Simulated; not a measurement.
# P_F in LiF (Fm-3m), charge +1, part 2 of 2

How does the lattice of LiF (Fm-3m) respond to P_F at charge +1, and which states lie at the filling edge? The model is a cell of 54 host atoms with 1 F taken out and 1 P put in.

Plane-wave PAW DFT, PBEsol; relaxation and single points of a defect supercell at fixed charge in a uniform background.

So far: The structure; Geometry, PBEsol.

## 2. Geometry, PBEsol (continued)

Level of this step: plane-wave PAW DFT, PBEsol; relaxation of all atoms of a defect supercell at fixed charge in a uniform background; PAW set soft_1.

Step by step:

```csv
step,energy less that of the first step (eV),largest force component (eV/Å)
1,0.0000,4.1113
2,-2.2820,2.3639
3,-3.5472,0.3209
4,-3.5855,0.0459
5,-3.5832,0.0454
6,-3.5861,0.0052
```

Relaxation step 5 was tried and not accepted.

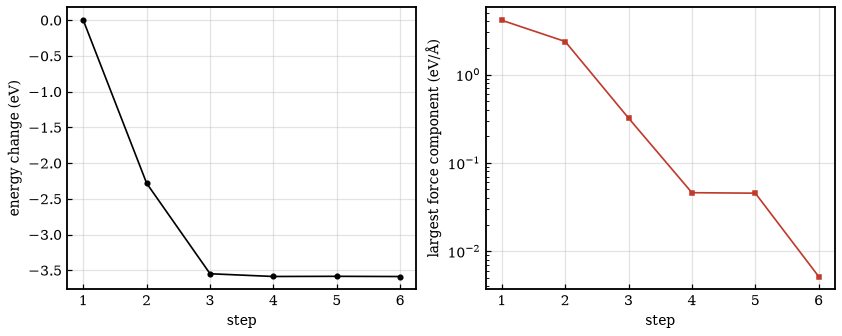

Energy and largest force along the relaxation.

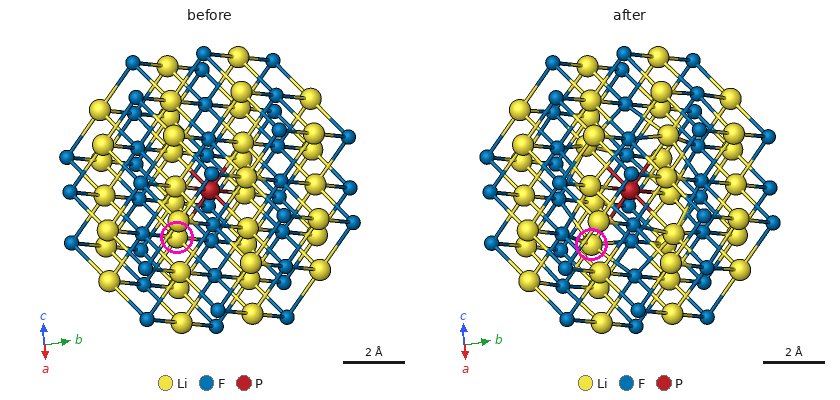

Before and after: the atoms that start within 5 Å of the centre. Li45, which moves most, is ringed if it is among them.

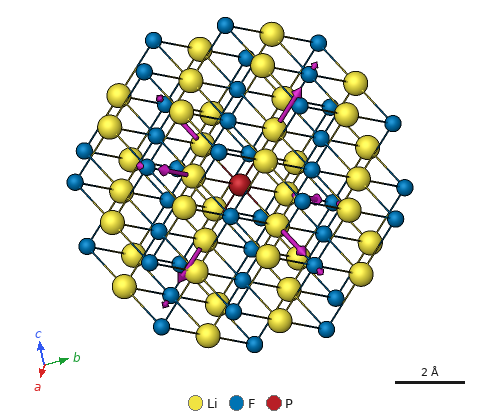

Displacements in the relaxation from the typed sites near the centre, exaggerated, the mean shift taken out; the longest in the cell stands for 0.32 Å.

The atoms that moved most (Å, from the sites as typed, ahead of the random displacement, the mean shift of all atoms taken out):

```csv
atom,dx,dy,dz,length
Li45,-0.317,0.000,-0.004,0.317
Li33,-0.002,-0.317,-0.003,0.317
Li29,0.000,0.000,-0.316,0.316
Li51,0.004,0.005,0.316,0.316
Li35,0.315,0.006,0.006,0.315
Li47,0.005,0.315,0.004,0.315
F14,0.000,-0.067,0.000,0.067
F38,-0.066,-0.001,0.000,0.066
```

The largest force component ends at 0.0052 eV/Å, within the tolerance of 0.02 eV/Å. The energy fell by 3.59 eV, counted from the randomly displaced start.

Neighbours of P28 at the end:

```csv
atom,distance (Å)
Li33,2.318
Li45,2.318
Li29,2.319
Li51,2.320
Li47,2.321
Li35,2.321
F26,2.842
F22,2.843
F10,2.843
F32,2.846
F44,2.846
F34,2.847
F16,2.847
F46,2.847
F40,2.847
F30,2.849
```

## 3. Levels and charges at this geometry

The relaxed structure is kept and the sampling changed to a 2×2×2 shifted mesh. This run also reports how far each state near the gap is spread, and the spin density at the nuclei.

The sampling is now a 2×2×2 shifted mesh.

qp1_M3.point/input.yaml reads:

```yaml
crystal:
  checkpoint: "../qp1_M3.relax.run"
  host: checkpoint
total_charge: 1
basis:
  ecutwfc: 420
  xc_grid: 2
hamiltonian:
  xc: pbesol
  pseudopotentials: { kind: paw, paw: { folder: soft_1 }, xc_functional: pbe }
kpoints:
  mp_grid: { grid: [2, 2, 2], shift: [0.5, 0.5, 0.5] }
magnetization:
  spin_polarized: true
  initial_magnetization: 3
  spin_locking: { lock_magnetization: hard }
scf:
  occupations: { method: fermi_dirac, width: 0.01 }
  max_iter: 100
output:
  forces: true
  eigenvalues: true
  charged_corrections:
    epsilon: 2.09
    static_epsilon: 9.46
    defect_position: [0.5, 0.5, 0.5]
  eigenstates: { localisation: true }
  populations: true
  efg: {}
checkpoint:
  read: "../qp1_M3.relax.run"
  write: "../qp1_M3.point.run"
  compress: false
  write_wavefunctions: false
  write_every: 100000
```

Run with:

```bash
dft run input.yaml --threads 4 --pin off --max-ram 7536MiB --backend cpu --events-out ev --progress --plain --runs-dir out
```

Numbers of over 12 decimals in the logs are rounded to 6 here.

The log of the run:

```text
[...]
crystal.checkpoint: the structure is that of <dir>, a `relax` run, at its step 6: its result, under pbesol at a charge of 1 e; 54 atoms read, 0 with a starting moment; crystal.structure_sha256 for this input is
[...]
Crystal: 54 atoms, lattice volume = 434.138 Å³
Basis set: ecut = 420 eV, 8441 PW (Γ), exchange–correlation on 120×120×120 points (8 copies of the dense FFT grid, shifted against one another)
Bands: 189, of which v1, the nominal top of the filled ones, is band 134 counted from 1 (133 counted from 0)
Symmetry: 1 space group operations
[...]
k-points: 4 of 8 (time reversal used)
[...]
Stability of the state it starts from, as read at its close in the collinear treatment: not read negative (Ritz values of 1 − χ₀K, real part plus size of imaginary part, from 1.0 to 1.2, by its mixing steps under no symmetry); [...]
Starting moments: Σ|m| = 3 μB on 54 of 54 sites; this step starts from the density that it was given
[...]
iter 1 solved again at ethr=1.15e-6 eV; its pass at ethr=3.10e-3 eV (dr2=3.07e-3 eV) is discarded
[...]
SCF iter   7: F=-27114.223015 eV  HF=-27114.223015 eV  |F-HF|=1.15e-9  |Δ(HF+E_count)|=   1.58e-8  Δρ=6.15e-7 (↑6.15e-7 ↓5.39e-7)  dr2=3.46e-9  dr2_m=1.49e-10  M=3.000 μB ∫|m|=3.049 μB  ethr=1.26e-11  ⟨swp⟩=3.0  Hψ=2985  notcnv=0
SCF 1 converged in 7 iterations: F = -27114.223015 eV  dr2 = 3.46e-9
[...]
SCF converged after 7 iterations
[...]
Magnetization: 3.0000 μB (135.0000 up, 132.0000 down)
Absolute magnetization: 3.0475 μB (∫|ρ↑−ρ↓|, with the PAW one-centre terms)
[...]
Per-site moments (μB) at R_I (Å): [(5.994224529995463e-5, 0.799264), (0.00060614, 0.823731), (0.000524834, 0.821346), [... 51 left out ...]
Free energy (F): -27114.223015 eV
[...]
Internal energy: -27114.223015 eV  (E = F + TS)
E sigma→0 (E₀):  -27114.223015 eV
Fermi energy:    4.576612 (↑ 7.290174, ↓ 3.343972) eV
[...]
--- Forces (eV/Å), atoms counted from 1 ---
  atom   1  Li     0.00180451     0.00083230    -0.00091478
  atom   2  F     -0.00062864     0.00220361     0.00081891
  [... 7 atoms left out ...]
  atom  10  F      0.00030798     0.00763224     0.00660027
  [... 11 atoms left out ...]
  atom  22  F      0.00782724     0.00141004     0.00542257
  [... 3 atoms left out ...]
  atom  26  F      0.00686487     0.00668277    -0.00079772
  [... 1 atom left out ...]
  atom  28  P      0.00503388     0.00369105     0.00057108
  atom  29  Li     0.00722726     0.00617415    -0.00896600
  [... 3 atoms left out ...]
  atom  33  Li     0.01004181    -0.01027047     0.00998197
  [... 1 atom left out ...]
  atom  35  Li     0.00601858    -0.01387090    -0.01425464
  [... 9 atoms left out ...]
  atom  45  Li    -0.00758513     0.00777226     0.01162733
  [... 1 atom left out ...]
  atom  47  Li    -0.01244176     0.00680831    -0.01033230
  [... 3 atoms left out ...]
  atom  51  Li    -0.01191017    -0.01245029     0.00810773
  [... 3 atoms left out ...]
  max |Σ_I F_I| component: 2.98e-7 eV/Å
--- PAW observables at the nuclei: V_zz in 10²¹ V/m², potentials from the cell's mean, atoms counted from 1 ---
  [... 18 lines on atoms farther from the defect left out ...]
  atom  10  F  V_zz =    -0.921750   η = 0.4026   by run symmetry: allowed
            electrostatic potential = -734.965966 V   contact ρ = 3115.338710 e/Å³   contact ρ_s (e/Å³): all electrons +0.274350, valence +0.353954
  [... 22 lines on atoms farther from the defect left out ...]
  atom  22  F  V_zz =    -0.922372   η = 0.3995   by run symmetry: allowed
[...]
atom  26  F  V_zz =    -0.924394   η = 0.3981   by run symmetry: allowed
[...]
atom  28  P  V_zz =    +0.005888   η = 0.3179   by run symmetry: allowed
[...]
atom  29  Li V_zz =    +0.019648   η = 0.0125   by run symmetry: allowed
[...]
atom  33  Li V_zz =    +0.019890   η = 0.0080   by run symmetry: allowed
[...]
atom  35  Li V_zz =    +0.019747   η = 0.0293   by run symmetry: allowed
[...]
atom  45  Li V_zz =    +0.019517   η = 0.0247   by run symmetry: allowed
[...]
atom  47  Li V_zz =    +0.019547   η = 0.0165   by run symmetry: allowed
[...]
atom  51  Li V_zz =    +0.019668   η = 0.0202   by run symmetry: allowed
[...]
--- Charged-cell corrections in eV (Makov–Payne, q = +1.000 e, ε = 2.090 of the electrons, 9.460 with the ions) ---
[...]
E_corr1          = +1.314032  (monopole, q²α_M/2εL)
  F Makov-Payne    = n/a  (the rows are of the electrons' constant alone; dft place-levels tells what screens the charge)
[...]
--- Band table (eV; the first three rows and the last of 8) ---
[...]
[... further k-points left out ...]
--- Löwdin populations: 54 sites ---
  site symbol       q [e]    m [muB]
     0     Li      2.2164     0.0004
     1      F      7.7153     0.0007
  [... 7 atoms left out ...]
     9      F      7.6973     0.0338
  [... 11 atoms left out ...]
    21      F      7.6973     0.0338
  [... 3 atoms left out ...]
    25      F      7.6972     0.0339
  [... 1 atom left out ...]
    27      P      5.0271     2.5123
    28     Li      2.2358     0.0083
  [... 3 atoms left out ...]
    32     Li      2.2358     0.0083
  [... 1 atom left out ...]
    34     Li      2.2357     0.0083
  [... 9 atoms left out ...]
    44     Li      2.2358     0.0083
  [... 1 atom left out ...]
    46     Li      2.2357     0.0083
  [... 3 atoms left out ...]
    50     Li      2.2358     0.0083
  [... 3 atoms left out ...]
  spilling = 0.005928 (of n_electrons = 267.000000)
```

Run time: 61 s. Hardware: 4 threads of Arm Neoverse V1, shared host; peak memory 2 GiB; 3.7 min of CPU time.

The column dr2 measures how far the density is from self-consistency, as an energy; F and HF (Harris–Foulkes) agree once it is small.

Under PBEsol at a 2×2×2 shifted mesh the largest force component on this structure is 0.02 eV/Å.

From eigenstates.tsv, first k-point; energies on the run's zero. The participation number counts the atoms that a state is spread over, of 54; bands count from 0.

```csv
spin,band,energy (eV),occupation,participation,largest share on,share
down,126,1.155,1.00,16.1,F4,0.12
down,127,1.155,1.00,16.1,F20,0.12
down,128,1.176,1.00,17.6,F2,0.10
down,129,1.176,1.00,17.6,F2,0.10
down,130,1.237,1.00,25.1,F36,0.06
down,131,1.237,1.00,25.1,F48,0.07
down,132,5.515,0.00,2.8,P28,0.59
down,133,5.607,0.00,2.8,P28,0.58
down,134,5.608,0.00,2.8,P28,0.58
down,135,10.888,0.00,52.5,Li11,0.02
down,136,11.679,0.00,44.8,P28,0.04
up,129,1.145,1.00,19.4,F2,0.10
up,130,1.216,1.00,22.9,F52,0.08
up,131,1.216,1.00,22.9,F48,0.08
up,132,3.600,1.00,3.0,P28,0.56
up,133,3.714,1.00,3.1,P28,0.55
up,134,3.714,1.00,3.1,P28,0.55
up,135,10.860,0.00,52.7,Li5,0.02
up,136,11.437,0.00,34.9,P28,0.10
up,137,11.642,0.00,28.5,P28,0.12
up,138,11.643,0.00,28.5,P28,0.12
up,139,11.880,0.00,46.3,Li15,0.03
```

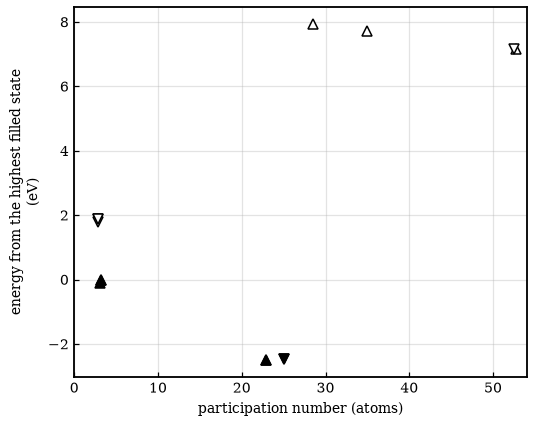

States next to the filling edge at the first k-point: energy against spread. Filled marks are occupied, open marks empty; triangles up and down are the spins.

Under PBEsol at the first k-point of a 2×2×2 shifted mesh, the highest filled state is spin up, spread over 3 of 54 atoms, and the lowest empty one, 1.80 eV above it, is spin down, spread over 3 of 54 atoms.

Löwdin populations of the atoms near the centre, and their excess over far atoms of the same element, which can also hold differences between inequivalent host sites (the log counts sites from 0):

```csv
atom,distance from the centre (Å),electrons,excess
P28,0.00,5.027,-
Li45,2.32,2.236,0.019
Li51,2.32,2.236,0.019
Li33,2.32,2.236,0.019
Li47,2.32,2.236,0.019
Li29,2.32,2.236,0.019
Li35,2.32,2.236,0.019
F26,2.84,7.697,-0.020
```

The largest moments in the atoms' spheres: P28 1.25, F26 0.04, F22 0.04, F44 0.04, F32 0.04, F10 0.04 μB.

Isotropic hyperfine couplings from the contact spin densities (Fermi contact term with core polarisation, no dipolar part), the largest:

```csv
atom,isotope,distance from the centre (Å),contact spin density (e/Å³),A (MHz)
F26,19F,2.84,0.275,57.2
F22,19F,2.84,0.275,57.1
F10,19F,2.84,0.274,57.0
F32,19F,2.85,0.273,56.8
F44,19F,2.85,0.273,56.7
F16,19F,2.85,0.272,56.5
F40,19F,2.85,0.272,56.4
F34,19F,2.85,0.271,56.4
F46,19F,2.85,0.271,56.4
F12,19F,2.85,0.271,56.3
```

From the caveats of place-levels on the PBEsol run of this state at a 2×2×2 shifted mesh, each cut to its opening words:

- charge +1 (3 μB): its alignment with the host at atomic sites is doubtful: the cell is too small to show whether the defect's potential has decayed: take a larger one

## 4. What came out

```json
{"charge": "+1", "total moment": "3.00 μB, locked in the input", "energy gained in the first finished relaxation of this state as set up": "3.59 eV, from the randomly displaced start", "largest displacement from the ideal sites": "0.32 Å", "neighbours of P28": "Li 2.32, Li 2.32, Li 2.32, Li 2.32, Li 2.32, Li 2.32 Å", "correction by place-levels, image charge and alignment (PBEsol)": "0.61 eV", "move of P28 off its site": "0.00 Å", "highest filled state at the first k-point": "spin up, spread over 3 of 54 atoms", "lowest empty state at the first k-point": "1.80 eV above it, spin down, spread over 3 of 54 atoms", "largest contact hyperfine coupling": "57 MHz (19F, F26)"}
```

What this shows: At charge +1 the cell relaxes by 3.59 eV from its start (a figure that depends in part on that start) in its first finished relaxation; after the last one (PBEsol) atoms stand up to 0.32 Å from the ideal sites; at the first k-point the highest filled state is spread over 3 of 54 atoms and the lowest empty one lies 1.80 eV above it. place-levels (PBEsol) holds charge +1 at 3 μB (lowest) and 1 μB (0.52 eV over the lowest), and puts (+1/0) at 3.94 eV above the valence top, with a gap of 9.06 eV. The energy fell by 3.586 eV from the randomly displaced start; against the sites as typed, Li45 ends farthest off, by 0.32 Å, once the mean shift is taken out. Against a neutral run at the same places, place-levels reads the difference in charge as narrow (0.84 Å where it is widest against the cell, wide from 1.20 Å); the carrier so read can be that of either run. Limits: the images are only 8.5 Å apart; PBEsol makes the gap too small and tends to spread out bound carriers.

[Logs are printed without paths, hosts, clocks, repeated set-up lines and the standing remarks that a program may print on its own settings, such as how far it seeks lower states.]

[Hosts, paths, dates, database ids (printed as entryN), source tags and the programs' standing remarks are cut or masked in the printed files.]

[A defect's name tells the site on which it was built; relaxed atoms can leave that site.]

[For some hosts the program warned that the k-mesh of the response run may be too coarse for force constants and the static dielectric constant; such warnings are not shown here.]
